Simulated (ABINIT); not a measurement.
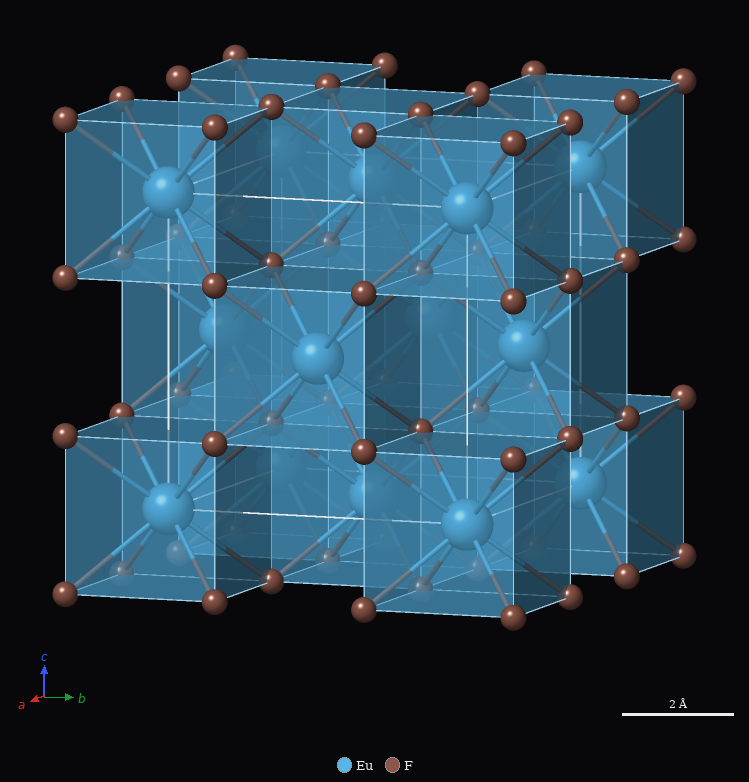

Fig. 1: The structure as given in the input (polyhedral view of the cell 4 times as large as that of the calculation, set on its symmetry axes, seen slightly off an axis; polyhedra are completed across the faces of the cell). An atom can appear more than once, as a periodic image.

**Run report: EuF2, hubbard response calculation (part 1 of 3)**

- system: EuF2 (Fm-3m, 3 atoms in the cell)
- method: Kohn-Sham DFT of a periodic cell, PBEsol, DFT+U, JTH PAW PBE v2.0, spin-polarised (ABINIT 10.8.3)

The structure derives from an entry of the Crystallography Open Database.

**Input file**
```
# Datasets
ndtset 2

# Pseudopotentials
pp_dirpath "./"
pseudos "Eu.GGA_PBE-JTH.xml, F.GGA_PBE-JTH.xml"

# Structure
acell 4.0983909038 4.0983909038 4.0983909038 Angstrom
rprim
     0.0000000000     0.7071067812     0.7071067812
     0.7071067812     0.0000000000     0.7071067812
     0.7071067812     0.7071067812     0.0000000000
ntypat 2
znucl 63 9
natom 3
typat 1 2 2
xred
            0.0            0.0            0.0
            3/4            3/4            3/4
            1/4            1/4            1/4

# Plane-wave basis
ecut 19.0
pawecutdg 38.0
pawxcdev 0

# k points
kptopt 2
ngkpt 4 4 4
nshiftk 1
shiftk 0.0 0.0 0.0

# Exchange and correlation
ixc -116133

# Bands and occupations
nband 25
occopt 3
tsmear 0.00183747

# Spin
nsppol 2
spinat
     0.0000000000     0.0000000000     7.0000000000
     0.0000000000     0.0000000000     0.0000000000
     0.0000000000     0.0000000000     0.0000000000
nsym 1

# DFT+U
usepawu 1
lpawu 3 -1
upawu 2.0 0.0 eV
jpawu 0.0 0.0 eV
dmatpuopt 3

# SCF cycle
nstep 120
tolvrs 1.0e-9

# Output
prteig 0
prtebands 0
prtden 0
prtwf 0

# Linear response
irdwfk 1
macro_uj 1
pawujat 1
pawujv1 -0.1 eV
pawujv2 0.1 eV
```

**File gs.abi**
```
# Pseudopotentials
pp_dirpath "./"
pseudos "Eu.GGA_PBE-JTH.xml, F.GGA_PBE-JTH.xml"

# Structure
acell 4.0983909038 4.0983909038 4.0983909038 Angstrom
rprim
     0.0000000000     0.7071067812     0.7071067812
     0.7071067812     0.0000000000     0.7071067812
     0.7071067812     0.7071067812     0.0000000000
ntypat 2
znucl 63 9
natom 3
typat 1 2 2
xred
            0.0            0.0            0.0
            3/4            3/4            3/4
            1/4            1/4            1/4

# Plane-wave basis
ecut 19.0
pawecutdg 38.0
pawxcdev 0

# k points
kptopt 2
ngkpt 4 4 4
nshiftk 1
shiftk 0.0 0.0 0.0

# Exchange and correlation
ixc -116133

# Bands and occupations
nband 25
occopt 3
tsmear 0.00183747

# Spin
nsppol 2
spinat
     0.0000000000     0.0000000000     7.0000000000
     0.0000000000     0.0000000000     0.0000000000
     0.0000000000     0.0000000000     0.0000000000
nsym 1

# DFT+U
usepawu 1
lpawu 3 -1
upawu 2.0 0.0 eV
jpawu 0.0 0.0 eV
dmatpuopt 3

# SCF cycle
nstep 120
tolvrs 1.0e-9

# Output
prteig 0
prtebands 0
prtden 0
```

Machine: 1 thread of Arm Neoverse V1, 24 GiB of memory available, shared host.

Command:
```bash
abinit gs.abi > log 2>&1
ln -s gso_WFK runi_DS1_WFK
ln -s gso_WFK runi_DS2_WFK
abinit run.abi > log 2>&1
lruj runo_DS1_LRUJ.nc runo_DS2_LRUJ.nc > lruj.log 2>&1
```

**Log**
```
.Version 10.8.3 of ABINIT
 DATASET    1 : space group P1 (#  1); Bravais aP (primitive triclinic)
================================================================================
 Values of the parameters that define the memory need for DATASET  1.
     intxc =       0    ionmov =       0      iscf =      17    lmnmax =      32
     lnmax =       8     mgfft =      32  mpssoang =       4    mqgrid =    3001
     natom =       3  nloc_mem =       2    nspden =       2   nspinor =       1
    nsppol =       2      nsym =       1    n1xccc =       1    ntypat =       2
    occopt =       3   xclevel =       2
       mpw =        1316          nfft =       32768          nkpt =          36
 PAW method is used; the additional fine FFT grid is defined by:
   mgfftf=        45    nfftf =     91125
================================================================================
================================================================================

 DATASET    2 : space group P1 (#  1); Bravais aP (primitive triclinic)
================================================================================
 Values of the parameters that define the memory need for DATASET  2.
     intxc =       0    ionmov =       0      iscf =      17    lmnmax =      32
     lnmax =       8     mgfft =      32  mpssoang =       4    mqgrid =    3001
     natom =       3  nloc_mem =       2    nspden =       2   nspinor =       1
    nsppol =       2      nsym =       1    n1xccc =       1    ntypat =       2
    occopt =       3   xclevel =       2
       mpw =        1316          nfft =       32768          nkpt =          36
 PAW method is used; the additional fine FFT grid is defined by:
   mgfftf=        45    nfftf =     91125
================================================================================
================================================================================

--------------------------------------------------------------------------------
------------- Echo of variables that govern the present computation ------------
--------------------------------------------------------------------------------
 -outvars: echo values of preprocessed input variables --------
            acell      7.7448363651E+00  7.7448363651E+00  7.7448363651E+00 Bohr
              amu      1.51965000E+02  1.89984032E+01
         atvshift1      -0.00367   -0.00367   -0.00367   -0.00367   -0.00367
                        -0.00367   -0.00367   -0.00367   -0.00367   -0.00367
                        -0.00367   -0.00367   -0.00367   -0.00367    0.00000
                         0.00000    0.00000    0.00000    0.00000    0.00000
                         0.00000    0.00000    0.00000    0.00000    0.00000
                         0.00000    0.00000    0.00000    0.00000    0.00000
                         0.00000    0.00000    0.00000    0.00000    0.00000
                         0.00000    0.00000    0.00000    0.00000    0.00000
                         0.00000    0.00000
         atvshift2       0.00367    0.00367    0.00367    0.00367    0.00367
                         0.00367    0.00367    0.00367    0.00367    0.00367
                         0.00367    0.00367    0.00367    0.00367    0.00000
                         0.00000    0.00000    0.00000    0.00000    0.00000
                         0.00000    0.00000    0.00000    0.00000    0.00000
                         0.00000    0.00000    0.00000    0.00000    0.00000
                         0.00000    0.00000    0.00000    0.00000    0.00000
                         0.00000    0.00000    0.00000    0.00000    0.00000
                         0.00000    0.00000
           diemix      4.50000000E-01
        dmatpuopt           3
             ecut      1.90000000E+01 Hartree
           irdwfk           1
              ixc     -116133
           jdtset        1    2
           kptopt           2
         kptrlatt        4    0    0      0    4    0      0    0    4
          kptrlen      3.09793455E+01
            lpawu           3      -1
         macro_uj        1
            natom           3
            nband          25
        natvshift        7
           ndtset           2
            ngfft          32      32      32
          ngfftdg          45      45      45
             nkpt          36
           nspden           2
           nsppol           2
            nstep         120
             nsym           1
           ntypat           2
           occopt           3
        pawecutdg      3.80000000E+01 Hartree
           pawujv1    -3.6749322176E-03 Hartree
           pawujv2     3.6749322176E-03 Hartree
         pawxcdev           0
           prtden           0
        prtebands           0
           prteig           0
            prtwf           0
            rprim      0.0000000000E+00  7.0710678120E-01  7.0710678120E-01
                       7.0710678120E-01  0.0000000000E+00  7.0710678120E-01
                       7.0710678120E-01  7.0710678120E-01  0.0000000000E+00
          spgroup           1
           spinat      0.0000000000E+00  0.0000000000E+00  7.0000000000E+00
                       0.0000000000E+00  0.0000000000E+00  0.0000000000E+00
                       0.0000000000E+00  0.0000000000E+00  0.0000000000E+00
           tolvrs      1.00000000E-09
           tsmear      1.83747000E-03 Hartree
            typat      1  2  2
            upawu      7.34986444E-02  0.00000000E+00 Hartree
          usepawu           1
           useylm           1
           xangst      0.0000000000E+00  0.0000000000E+00  0.0000000000E+00
                       4.3470000001E+00  4.3470000001E+00  4.3470000001E+00
                       1.4490000000E+00  1.4490000000E+00  1.4490000000E+00
            xcart      0.0000000000E+00  0.0000000000E+00  0.0000000000E+00
                       8.2146394696E+00  8.2146394696E+00  8.2146394696E+00
                       2.7382131565E+00  2.7382131565E+00  2.7382131565E+00
             xred      0.0000000000E+00  0.0000000000E+00  0.0000000000E+00
                       7.5000000000E-01  7.5000000000E-01  7.5000000000E-01
                       2.5000000000E-01  2.5000000000E-01  2.5000000000E-01
            znucl       63.00000    9.00000

================================================================================

 chkinp: Checking input parameters for consistency, jdtset=   1.

 chkinp: Checking input parameters for consistency, jdtset=   2.

================================================================================
== DATASET  1 ==================================================================

--- !DatasetInfo
iteration_state: {dtset: 1, }
dimensions: {natom: 3, nkpt: 36, mband: 25, nsppol: 2, nspinor: 1, nspden: 2, mpw: 1316, }
cutoff_energies: {ecut:  19.0, pawecutdg:  38.0, }
electrons: {nelect:   3.10000000E+01, charge:   0.00000000E+00, occopt:   3.00000000E+00, tsmear:   1.83747000E-03, }
meta: {optdriver: 0, ionmov: 0, optcell: 0, iscf: 17, paral_kgb: 0, }
...

 Real(R)+Recip(G) space primitive vectors, cartesian coordinates (Bohr,Bohr^-1):
 R(1)=  0.0000000  5.4764263  5.4764263  G(1)= -0.0913004  0.0913004  0.0913004
 R(2)=  5.4764263  0.0000000  5.4764263  G(2)=  0.0913004 -0.0913004  0.0913004
 R(3)=  5.4764263  5.4764263  0.0000000  G(3)=  0.0913004  0.0913004 -0.0913004
 Unit cell volume ucvol=  3.2848969E+02 bohr^3
 Angles (23,13,12)=  6.00000000E+01  6.00000000E+01  6.00000000E+01 degrees

 Coarse grid specifications (used for wave-functions):

 getcut: wavevector=  0.0000  0.0000  0.0000  ngfft=  32  32  32
         ecut(hartree)=     19.000   => boxcut(ratio)=   2.10570

 Fine grid specifications (used for densities):

 getcut: wavevector=  0.0000  0.0000  0.0000  ngfft=  45  45  45
         ecut(hartree)=     38.000   => boxcut(ratio)=   2.04731

--- Pseudopotential description ------------------------------------------------
- pspini: atom type   1  psp file is ./Eu.GGA_PBE-JTH.xml
 Pseudopotential format is: paw10
 basis_size (lnmax)=  8 (lmn_size= 32), orbitals=   0   0   1   1   2   2   3   3
 Spheres core radius: rc_sph= 2.52170005
 Shapefunction is SIN type: shapef(r)=[sin(pi*r/rshp)/(pi*r/rshp)]**2
 Radius for shape functions =  2.30830346
 Compensation charge density is not taken into account in XC energy/potential

- pspini: atom type   2  psp file is ./F.GGA_PBE-JTH.xml
 Pseudopotential format is: paw10
 basis_size (lnmax)=  4 (lmn_size=  8), orbitals=   0   0   1   1
 Spheres core radius: rc_sph= 1.40288605
 Shapefunction is SIN type: shapef(r)=[sin(pi*r/rshp)/(pi*r/rshp)]**2
 Radius for shape functions =  1.20455331
 Compensation charge density is not taken into account in XC energy/potential

   2.85932958E+03                                ecore*ucvol(ha*bohr**3)
--------------------------------------------------------------------------------

-inwffil : will read wavefunctions from disk file runi_DS1_WFK

 ******************************************
 DFT+U Method used: FLL
 ******************************************

================================================================================

--- !BeginCycle
iteration_state: {dtset: 1, }
solver: {iscf: 17, nstep: 120, nline: 4, wfoptalg: 10, }
tolerances: {tolvrs: 1.00E-09, }
...

     iter   Etot(hartree)      deltaE(h)  residm     nres2   difmagsph maxmagsph
 ETOT  1  -145.33945115418    -1.453E+02 8.785E-07 2.055E-03 6.837E+00 6.837E+00
 ETOT  2  -145.33944467450     6.480E-06 4.010E-07 4.481E-04 4.032E-03 6.833E+00
 ETOT  3  -145.33944398740     6.871E-07 1.569E-06 5.939E-05 1.079E-03 6.834E+00
 ETOT  4  -145.33944420658    -2.192E-07 1.536E-08 1.571E-05 9.070E-05 6.834E+00
 ETOT  5  -145.33944422512    -1.853E-08 8.230E-09 5.404E-06 9.035E-05 6.834E+00
 ETOT  6  -145.33944426797    -4.285E-08 3.706E-09 1.027E-06 2.560E-05 6.834E+00
 ETOT  7  -145.33944428299    -1.502E-08 2.867E-09 7.863E-07 1.270E-05 6.834E+00
 ETOT  8  -145.33944428894    -5.946E-09 1.463E-09 7.798E-08 8.229E-06 6.834E+00
 ETOT  9  -145.33944428994    -1.004E-09 5.288E-10 6.376E-08 3.290E-06 6.834E+00
 ETOT 10  -145.33944428999    -4.903E-11 3.027E-11 1.835E-08 2.532E-06 6.834E+00
 ETOT 11  -145.33944429006    -6.469E-11 3.818E-11 9.528E-09 3.068E-06 6.834E+00
 ETOT 12  -145.33944429006    -5.116E-12 1.015E-11 9.009E-11 3.708E-07 6.834E+00

 At SCF step   12       nres2   =  9.01E-11 < tolvrs=  1.00E-09 =>converged.

 Cartesian components of stress tensor (hartree/bohr^3)
  sigma(1 1)=  3.76910145E-05  sigma(3 2)=  9.12023091E-12
  sigma(2 2)=  3.76910189E-05  sigma(3 1)=  1.21604303E-12
  sigma(3 3)=  3.76910165E-05  sigma(2 1)=  9.70723852E-13

--- !ResultsGS
iteration_state: {dtset: 1, }
comment   : Summary of ground state results
lattice_vectors:
- [  0.0000000,   5.4764263,   5.4764263, ]
- [  5.4764263,   0.0000000,   5.4764263, ]
- [  5.4764263,   5.4764263,   0.0000000, ]
lattice_lengths: [   7.74484,    7.74484,    7.74484, ]
lattice_angles: [ 60.000,  60.000,  60.000, ] # degrees, (23, 13, 12)
lattice_volume:   3.2848969E+02
convergence: {deltae: -5.116E-12, res2:  9.009E-11, residm:  1.015E-11, diffor: null, }
etotal    :  -1.45339444E+02
entropy   :   0.00000000E+00
fermie    :   1.59338864E-01
cartesian_stress_tensor: # hartree/bohr^3
- [  3.76910145E-05,   9.70723852E-13,   1.21604303E-12, ]
- [  9.70723852E-13,   3.76910189E-05,   9.12023091E-12, ]
- [  1.21604303E-12,   9.12023091E-12,   3.76910165E-05, ]
pressure_GPa:  -1.1089E+00
xred      :
- [  0.0000E+00,   0.0000E+00,   0.0000E+00, Eu]
- [  7.5000E-01,   7.5000E-01,   7.5000E-01,  F]
- [  2.5000E-01,   2.5000E-01,   2.5000E-01,  F]
cartesian_forces: # hartree/bohr
- [  8.89191328E-09,  -2.35693533E-10,  -2.59094812E-09, ]
- [ -3.61217951E-09,   2.96224037E-11,   1.18331783E-09, ]
- [ -5.27973377E-09,   2.06071130E-10,   1.40763029E-09, ]
force_length_stats: {min:   3.80117868E-09, max:   9.26470104E-09, mean:   6.17797371E-09, }
...

 Integrated electronic and magnetization densities in atomic spheres:
 ------------------------------------------------------------------------------------------------------------
 Radius=ratsph(iatom), smearing ratsm=  0.0000. Diff(up-dn)=approximate z local magnetic moment.
    Atom    Radius    up_density   dn_density  Total(up+dn)  Diff(up-dn)
    1 Eu   2.52170    10.730358     3.896524     14.626881     6.833834
    2  F   1.40289     2.830591     2.842721      5.673312    -0.012130
    3  F   1.40289     2.830591     2.842721      5.673312    -0.012130
 ------------------------------------------------------------------------------------------------------------
  Sum:                16.391540     9.581966     25.973506     6.809574
 Total magnetization (from the atomic spheres):                6.809574
 Total magnetization (exact up - dn):                          6.998360

 ---------- DFT+U DATA ---------------------------------------------------

 ====== For Atom     1, occupations for correlated orbitals. lpawu =   3

 Atom   1. Occ. for lpawu and for spin  1 =   6.76536
 Atom   1. Occ. for lpawu and for spin  2 =   0.00888
 => On atom   1,  local Mag. for lpawu is       -6.756487

 == Occupation matrix for correlated orbitals:

 Occupation matrix for spin  1
     0.96451    0.00000   -0.00595   -0.00000    0.00000   -0.00000    0.00000
     0.00000    0.96908    0.00000    0.00000   -0.00000   -0.00000    0.00000
    -0.00595    0.00000    0.96758    0.00000    0.00000   -0.00000    0.00000
    -0.00000    0.00000    0.00000    0.95990    0.00000   -0.00000    0.00000
     0.00000   -0.00000    0.00000    0.00000    0.96758    0.00000    0.00595
    -0.00000   -0.00000   -0.00000   -0.00000    0.00000    0.97220   -0.00000
     0.00000    0.00000    0.00000    0.00000    0.00595   -0.00000    0.96451

 Occupation matrix for spin  2
     0.00095    0.00000    0.00019    0.00000    0.00000   -0.00000    0.00000
     0.00000    0.00349   -0.00000    0.00000    0.00000    0.00000   -0.00000
     0.00019   -0.00000    0.00085    0.00000    0.00000   -0.00000    0.00000
     0.00000    0.00000    0.00000    0.00110    0.00000   -0.00000    0.00000
     0.00000    0.00000    0.00000    0.00000    0.00085    0.00000   -0.00019
    -0.00000    0.00000   -0.00000   -0.00000    0.00000    0.00070    0.00000
     0.00000   -0.00000    0.00000    0.00000   -0.00019    0.00000    0.00095

 ---------- calculate U, (J) start ----------

 All pawujat  ok and equal to   1
 macro_uj=1 and nspden=2: standard determination of Hubbard U-parameter

*********************************************************************
************************  Linear Response U  ************************

 Info printed for perturbed atom:    1

  Perturbations           Occupations
 --------------- -----------------------------
    alpha [eV]     Unscreened      Screened
 --------------- -----------------------------
   0.0000000000   6.7695863169   6.7695863169
  -0.1000000000   6.7731881918   6.7742381262

                    Scalar response functions:
                    Chi0 [eV^-1]:     -0.08004
                    Chi [eV^-1]:      -0.04652
```

Timing: the ABINIT run behind this (3 atoms in its input) needed 6.8 min of wall time on one thread of Arm Neoverse V1. The machine was shared, so the time is rough.
